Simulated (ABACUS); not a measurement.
## Run report: CaCl2, band-structure run (part 1 of 2)

System: CaCl2 (6 atoms in the cell).
Method: Kohn-Sham DFT of a periodic cell, r2SCAN, SG15 ONCV 1.2 PBE, no spin polarisation (ABACUS 3.10.1).

The structure derives from an entry of the Crystallography Open Database. It belongs to a series of runs on one base structure; here: bands on the converged density.

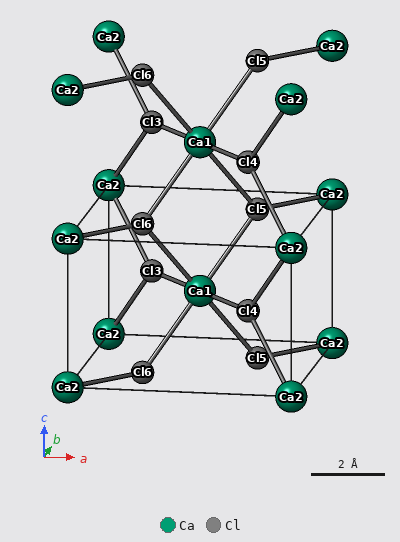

Fig. 1: The structure as given in the input (ball-and-stick view of the cell of the calculation, repeated 1 × 1 × 2, seen slightly off an axis; atoms are numbered from 1 in the order of the input).

**Results in brief**

```tsv
quantity	value
outcome	converged
space group (tolerance 0.01 Å)	Pnnm (58)
electrons treated	48
Fermi energy of the self-consistent step	5.211 eV
gap on the band path	6.09 eV
hardware	4 threads of Intel Xeon @ 2.90GHz (Ice Lake), 32 GiB of memory available, shared host
wall time	6.9 min (CPU time 28 min)
peak memory	1.4 GiB
```

**The input**
```
INPUT_PARAMETERS
suffix              CaCl2
calculation         nscf
basis_type          pw
pseudo_dir          ./
symmetry            -1
dft_functional      MGGA_X_R2SCAN+MGGA_C_R2SCAN
ecutwfc             79.0
pseudo_rcut         7
nspin               1
nbands              35
ks_solver           dav
smearing_method     fd
smearing_sigma      0.00367493
scf_thr             1e-08
scf_nmax            100
mixing_type         broyden
mixing_beta         0.7
mixing_tau          1
init_chg            file
pw_diag_thr         1e-07
out_band            1
kpar                4
```

**File STRU**
```
ATOMIC_SPECIES
Ca 40.0780 Ca_ONCV_PBE-1.2.upf
Cl 35.4500 Cl_ONCV_PBE-1.2.upf

LATTICE_CONSTANT
1.8897261246

LATTICE_VECTORS
6.2400000000 0.0000000000 0.0000000000
0.0000000000 6.4300000000 0.0000000000
0.0000000000 0.0000000000 4.2000000000

ATOMIC_POSITIONS
Direct

Ca
0.0
2
0.5000000000 0.5000000000 0.5000000000 1 1 1
0.0000000000 0.0000000000 0.0000000000 1 1 1

Cl
0.0
4
0.2250000000 0.8250000000 0.5000000000 1 1 1
0.7750000000 0.1750000000 0.5000000000 1 1 1
0.7250000000 0.6750000000 0.0000000000 1 1 1
0.2750000000 0.3250000000 0.0000000000 1 1 1
```

**File KPT**
```
K_POINTS
16
Line
0.00000000 0.00000000 0.00000000 6 // G
0.00000000 0.00000000 0.50000000 6 // X
0.50000000 0.00000000 0.50000000 6 // S
0.50000000 0.00000000 0.00000000 6 // Y
0.00000000 0.00000000 0.00000000 6 // G
0.00000000 0.50000000 0.00000000 6 // Z
0.00000000 0.50000000 0.50000000 6 // U
0.50000000 0.50000000 0.50000000 6 // R
0.50000000 0.50000000 0.00000000 6 // T
0.00000000 0.50000000 0.00000000 1 // Z
0.50000000 0.00000000 0.00000000 6 // Y
0.50000000 0.50000000 0.00000000 1 // T
0.00000000 0.50000000 0.50000000 6 // U
0.00000000 0.00000000 0.50000000 1 // X
0.50000000 0.00000000 0.50000000 6 // S
0.50000000 0.50000000 0.50000000 1 // R
```

Launch command:
```bash
OMP_NUM_THREADS=1 mpirun -np 4 abacus > log
```

**Log**
```
ABACUS v3.10.1

               Atomic-orbital Based Ab-initio Computation at UStc

 ------------------------------------------------------------------------------------

 READING GENERAL INFORMATION
                           global_out_dir = OUT.CaCl2/
                           global_in_card = INPUT
                               pseudo_dir = ./
                              orbital_dir =
                                    DSIZE = 4
                                    GSIZE = 1

 READING UNITCELL INFORMATION
                                    ntype = 2
                  lattice constant (Bohr) = 1.88973
              lattice constant (Angstrom) = 1

 READING ATOM TYPE 1
                               atom label = Ca
                      L=0, number of zeta = 1
                      L=1, number of zeta = 1
                      L=2, number of zeta = 1
             number of atom for this type = 2

 READING ATOM TYPE 2
                               atom label = Cl
                      L=0, number of zeta = 1
                      L=1, number of zeta = 1
                      L=2, number of zeta = 1
             number of atom for this type = 4

                        TOTAL ATOM NUMBER = 6
DIRECT COORDINATES
    atom                   x                   y                   z     mag                  vx                  vy                  vz
taud_Ca1            0.5000000000        0.5000000000        0.5000000000  0.0000        0.0000000000        0.0000000000        0.0000000000
taud_Ca2            0.0000000000        0.0000000000        0.0000000000  0.0000        0.0000000000        0.0000000000        0.0000000000
taud_Cl1            0.2250000000        0.8250000000        0.5000000000  0.0000        0.0000000000        0.0000000000        0.0000000000
taud_Cl2            0.7750000000        0.1750000000        0.5000000000  0.0000        0.0000000000        0.0000000000        0.0000000000
taud_Cl3            0.7250000000        0.6750000000        0.0000000000  0.0000        0.0000000000        0.0000000000        0.0000000000
taud_Cl4            0.2750000000        0.3250000000        0.0000000000  0.0000        0.0000000000        0.0000000000        0.0000000000

                          Volume (Bohr^3) = 1137.21
                             Volume (A^3) = 168.517

 Lattice vectors: (Cartesian coordinate: in unit of a_0)
                +6.24                  +0                  +0
                   +0               +6.43                  +0
                   +0                  +0                +4.2
 Reciprocal vectors: (Cartesian coordinate: in unit of 2 pi/a_0)
            +0.160256                  -0                  +0
                   -0           +0.155521                  -0
                   +0                  -0           +0.238095
 The esolver type has been set to : ksdft_pw

                PAO radial cut off (Bohr) = 7

 Read in pseudopotential file is Ca_ONCV_PBE-1.2.upf
                     pseudopotential type = NC
          exchange-correlation functional = PBE
                 nonlocal core correction = 0
                        valence electrons = 10
                                     lmax = 2
                           number of zeta = 0
                     number of projectors = 6
                           L of projector = 0
                           L of projector = 0
                           L of projector = 1
                           L of projector = 1
                           L of projector = 2
                           L of projector = 2
 XC functional updated to : MGGA_X_R2SCAN+MGGA_C_R2SCAN
          exchange-correlation functional = MGGA_X_R2SCAN+MGGA_C_R2SCAN
                PAO radial cut off (Bohr) = 7

 Read in pseudopotential file is Cl_ONCV_PBE-1.2.upf
                     pseudopotential type = NC
          exchange-correlation functional = PBE
                 nonlocal core correction = 0
                        valence electrons = 7
                                     lmax = 1
                           number of zeta = 0
                     number of projectors = 4
                           L of projector = 0
                           L of projector = 0
                           L of projector = 1
                           L of projector = 1
 XC functional updated to : MGGA_X_R2SCAN+MGGA_C_R2SCAN
          exchange-correlation functional = MGGA_X_R2SCAN+MGGA_C_R2SCAN
     initial pseudo atomic orbital number = 0

 SETUP THE ELECTRONS NUMBER
            electron number of element Ca = 10
      total electron number of element Ca = 20
            electron number of element Cl = 7
      total electron number of element Cl = 28
            AUTOSET number of electrons:  = 48
                           occupied bands = 24
                                   NBANDS = 35
                                   NLOCAL = 54

%%%%%%%%%%%%%%%%%%%%%%%%%%%%%%%%%%%%%%%%%%%%%%%%%%%%%%%%%%%%%%%%%%%%%%%%%%%%%%%%%%%%%%%%%%%%%%%%%%%%%%%%%%
 Warning: the number of valence electrons in pseudopotential > 2 for Ca: [Ar] 4s2
 Pseudopotentials with additional electrons can yield (more) accurate outcomes, but may be less efficient.
 If you're confident that your chosen pseudopotential is appropriate, you can safely ignore this warning.
%%%%%%%%%%%%%%%%%%%%%%%%%%%%%%%%%%%%%%%%%%%%%%%%%%%%%%%%%%%%%%%%%%%%%%%%%%%%%%%%%%%%%%%%%%%%%%%%%%%%%%%%%%

 SETUP THE PLANE WAVE BASIS
 energy cutoff for charge/potential (unit:Ry) = 316
            fft grid for charge/potential = [ 72, 72, 45 ]
                        fft grid division = [ 1, 1, 1 ]
        big fft grid for charge/potential = [ 72, 72, 45 ]
                                     nbxx = 233280
                                     nrxx = 233280

 SETUP PLANE WAVES FOR CHARGE/POTENTIAL
                    number of plane waves = 107943
                         number of sticks = 3603

 PARALLEL PW FOR CHARGE/POTENTIAL
     PROC   COLUMNS(POT)             PW
        1           3603         107943
 --------------- sum -------------------
        1           3603         107943
                            number of |g| = 14565
                                  max |g| = 28.5831
                                  min |g| = 0

----------- Double Check Mixing Parameters Begin ------------
mixing_type: broyden
mixing_beta: 0.7
mixing_gg0: 1
mixing_gg0_min: 0.1
mixing_ndim: 8
----------- Double Check Mixing Parameters End ------------

 SETUP K-POINTS
                                    nspin = 1
                                   nkstot = 76
K-POINTS DIRECT COORDINATES
 KPOINTS    DIRECT_X    DIRECT_Y    DIRECT_Z  WEIGHT
       1  0.00000000  0.00000000  0.00000000  1.0000
       2  0.00000000  0.00000000  0.08333333  1.0000
       3  0.00000000  0.00000000  0.16666667  1.0000
       4  0.00000000  0.00000000  0.25000000  1.0000
       5  0.00000000  0.00000000  0.33333333  1.0000
       6  0.00000000  0.00000000  0.41666667  1.0000
       7  0.00000000  0.00000000  0.50000000  1.0000
       8  0.08333333  0.00000000  0.50000000  1.0000
       9  0.16666667  0.00000000  0.50000000  1.0000
      10  0.25000000  0.00000000  0.50000000  1.0000
      11  0.33333333  0.00000000  0.50000000  1.0000
      12  0.41666667  0.00000000  0.50000000  1.0000
      13  0.50000000  0.00000000  0.50000000  1.0000
      14  0.50000000  0.00000000  0.41666667  1.0000
      15  0.50000000  0.00000000  0.33333333  1.0000
      16  0.50000000  0.00000000  0.25000000  1.0000
      17  0.50000000  0.00000000  0.16666667  1.0000
      18  0.50000000  0.00000000  0.08333333  1.0000
      19  0.50000000  0.00000000  0.00000000  1.0000
      20  0.41666667  0.00000000  0.00000000  1.0000
      21  0.33333333  0.00000000  0.00000000  1.0000
      22  0.25000000  0.00000000  0.00000000  1.0000
      23  0.16666667  0.00000000  0.00000000  1.0000
      24  0.08333333  0.00000000  0.00000000  1.0000
      25  0.00000000  0.00000000  0.00000000  1.0000
      26  0.00000000  0.08333333  0.00000000  1.0000
      27  0.00000000  0.16666667  0.00000000  1.0000
      28  0.00000000  0.25000000  0.00000000  1.0000
      29  0.00000000  0.33333333  0.00000000  1.0000
      30  0.00000000  0.41666667  0.00000000  1.0000
[... 46 further k points ...]

           k-point number in this process = 19
       minimum distributed K point number = 19

[... K-POINTS CARTESIAN COORDINATES: 19 rows ...]

[... K-POINTS DIRECT COORDINATES: 19 rows ...]

 SETUP PLANE WAVES FOR WAVE FUNCTIONS
     energy cutoff for wavefunc (unit:Ry) = 79
              fft grid for wave functions = [ 72, 72, 45 ]
                    number of plane waves = 15793
                         number of sticks = 1003

 PARALLEL PW FOR WAVE FUNCTIONS
     PROC   COLUMNS(POT)             PW
        1           1003          15793
 --------------- sum -------------------
        1           1003          15793

 SETUP NONLOCAL PSEUDOPOTENTIALS IN PLANE WAVE BASIS
 Ca non-local projectors:
 projector 1 L=0
 projector 2 L=0
 projector 3 L=1
 projector 4 L=1
 projector 5 L=2
 projector 6 L=2
 Cl non-local projectors:
 projector 1 L=0
 projector 2 L=0
 projector 3 L=1
 projector 4 L=1
      TOTAL NUMBER OF NONLOCAL PROJECTORS = 68

 Init Non-Local PseudoPotential table :
 Init Non-Local-Pseudopotential done.

                                     npwx = 13514

 -------------------------------------------
 NONSELF-CONSISTENT
```
